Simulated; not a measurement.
```yaml
crystal:
  lattice:
    - [3.50388, 0.00000, 0.00000]
    - [-1.75194, 3.03445, 0.00000]
    - [0.00000, 0.00000, 20.93386]
  atoms:
    - { symbol: Te, position: [0.33333, 0.66667, 0.19108] }
    - { symbol: Mo, position: [0.66667, 0.33333, 0.27787] }
    - { symbol: Te, position: [0.33333, 0.66667, 0.36467] }
    - { symbol: Ag, position: [0.00000, 0.00000, 0.48409] }
```

A point of a scan over the structure, not its minimum; not relaxed (largest force 0.3 eV/Å); PAW files of the earlier set (soft_1); the program warned that a starting moment wasn't kept; spin-polarised, but the moments vanished.

These are results of DFT PBE+D3(BJ), scalar-relativistic, plane waves, PAW, not measurements.

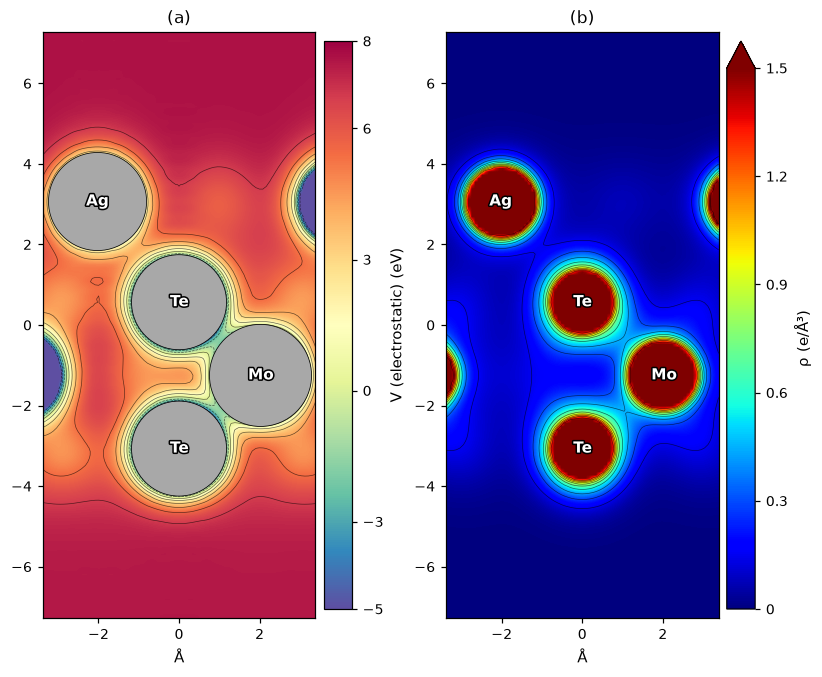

AgTe2Mo (slab). (a) electrostatic potential (local pseudopotential plus Hartree) felt by an electron; (b) valence electron density on the (110) plane of the calculation cell, a cut from vacuum to vacuum. Grey discs cover the atomic cores in the potential map.

The density is the valence pseudo-density of a PAW calculation; it isn't the true density close to the nuclei.

Question: Interpret the plot.

Answer: The section cuts through Te, Mo and Ag sites.
Te–Mo (2.72 Å): the density is about 0.45 e/Å³ at the midpoint.
Ag–Te (3.22 Å): ρ is about 0.16 e/Å³ halfway.
The density dies away to nearly zero in the vacuum.
Outside the cores the potential energy rises away from the atoms and is highest in the vacuum; its zero is arbitrary.

The PBE+D3(BJ) single point behind this (4 atoms in its input) took 26 s on one thread of AMD EPYC 7R13 (Zen 3), with a peak memory of 0.56 GiB. Command: `dft run input.yaml --threads 1 --pin off --max-ram 3072MiB --backend cpu --events-out ev --progress --plain --runs-dir out`. The host was shared with other jobs. The program was a development build.
